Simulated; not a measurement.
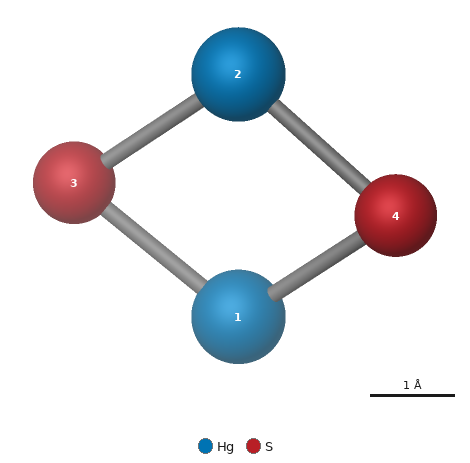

The structure as given in the input (ball-and-stick view, seen at a tilt; atoms are numbered from 1 in the order of the input). Sticks mark near contacts. Bond lengths as drawn: Hg–S 2.53 Å.

Single-point calculation of Hg₂S₂ (charge +1)

- system: Hg₂S₂, charge +1, multiplicity 2
- method: UKS PBE0-D4/def2-TZVP

The geometry comes from this level: r2SCAN-D4/def2-SVP.

### Input
```yaml
crystal:
  periodic: [false, false, false]
  atoms:
    - {symbol: Hg, position_ang: [-0.083188, 1.282257, 0.824892]}
    - {symbol: Hg, position_ang: [-0.043162, -1.254576, -0.869320]}
    - {symbol: S, position_ang: [0.832844, 1.027042, -1.518180]}
    - {symbol: S, position_ang: [-0.706494, -1.054722, 1.562608]}
basis:
  gaussian: {orbitals: def2-TZVP, initial_orbitals: start.molden}
total_charge: 1
magnetization: {spin_polarized: true, initial_magnetization: 1}
hamiltonian: {xc: pbe0, dispersion: d4}
scf: {omitted_lower_state_checks: [starts]}
output: {orbitals: {seedname: orbitals}}
```

Run on 4 threads of Arm Neoverse V2, 23 GiB of memory available, shared host.

Run as:
```bash
dft run in.yaml --threads 4 --pin off --events-out ev --progress --plain --max-ram 3916MiB
```

### Output
```
Functional definition: PBE0
  name "PBE0"
  cite "Adamo & Barone, J. Chem. Phys. 110, 6158 (1999) doi:10.1063/1.478522"
  cite "Perdew, Burke & Ernzerhof, Phys. Rev. Lett. 77, 3865 (1996) doi:10.1103/PhysRevLett.77.3865"
  parent pbe
  parameter a = 0.25
  parameter kappa = 0.804
  parameter beta = 0.06672455060314922
  exchange = (1 - a)*pbe_x(kappa = kappa, mu = beta*pi^2/3) + a*exact_x
  correlation = pbe_c(beta = beta)
these checks for a lower state are left out or cut short: starts
1430 factors; their error is unknown
mean field evaluation 1: about -30006.2878 eV, gradient 9.0e1 eV
mean field evaluation 2: about -30008.1414 eV, gradient 2.8e0 eV
mean field evaluation 4: about -30008.2653 eV, gradient 1.4e-1 eV
mean field evaluation 8: about -30008.3723 eV, gradient 9.5e-5 eV
mean field evaluation 16: about -30008.3723 eV, gradient 1.1e-5 eV
mean field -30008.37232742 eV, -1102.7873426274 hartree, gradient 1.1e-5 eV, S^2 0.825758; 0 other end points of the search recorded, 0 dependent functions left out
reference -30008.37236094 eV, -1102.7873438592 hartree; 36, 35 occupied and 124, 125 virtual orbitals, 1430 factors
Total energy: -30008.54375493 eV, -1102.7936424723 hartree
Checks for a lower state left out: starts
```

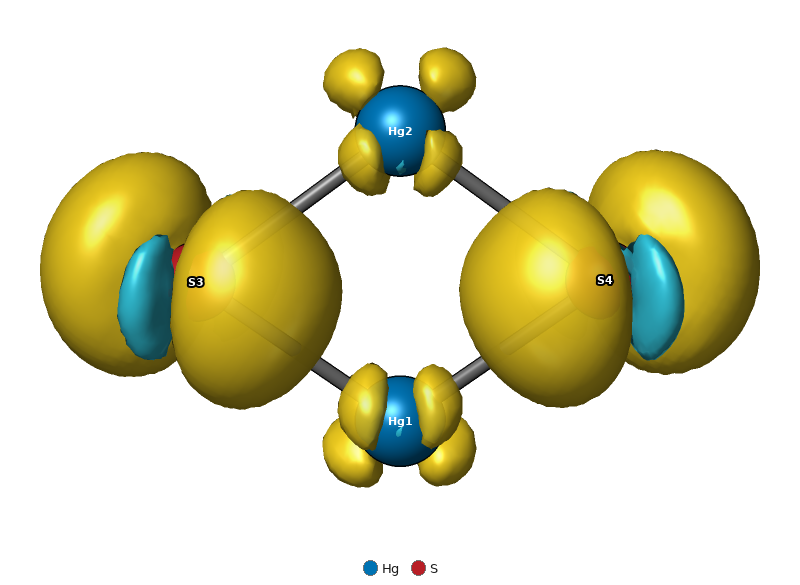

Isosurfaces of the spin density (α minus β) at +0.015 (yellow) and −0.015 e/Å³ (cyan), seen at a tilt. The unpaired spin (1 electron) lies mostly on S3 (about 0.5) and S4 (about 0.5), in electrons by Hirshfeld's partition.

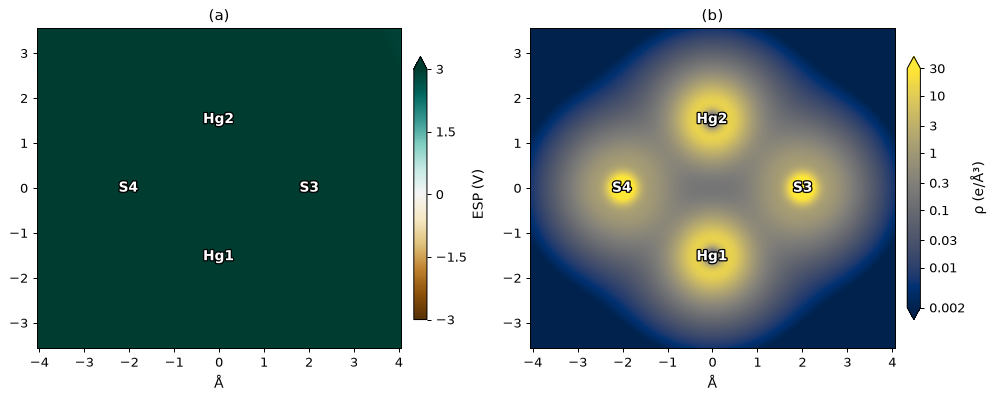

(a) electrostatic potential; (b) electron density on the molecular plane. The section cuts through Hg and S sites. Hg–S (2.53 Å): ρ at the midpoint is about 0.47 e/Å³. The potential has no marked negative region in this plane.

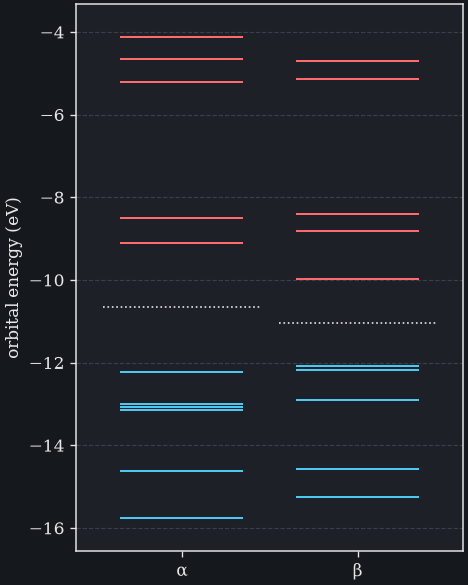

Orbital energies near the frontier for α and β spins; the dotted line parts filled from empty levels, and levels within 0.02 eV of each other stand side by side. α: highest filled −12.22 eV, lowest empty −9.10 eV, 3.12 eV apart; β: highest filled −12.08 eV, lowest empty −9.99 eV, 2.09 eV apart.

### Key numbers

| quantity | value |
| --- | --- |
| outcome | converged |
| total energy | −30008.5438 eV |
| mean-field energy | −30008.3724 eV |
| dispersion energy | −0.1714 eV |
| ⟨S²⟩ | 0.826 |
| SCF solution under orbital rotations | stable |
| HOMO (either spin) | −12.08 eV |
| LUMO (either spin) | −9.99 eV |
| wall time | 14 s (CPU time 51 s) |
| peak memory | 0.93 GiB |
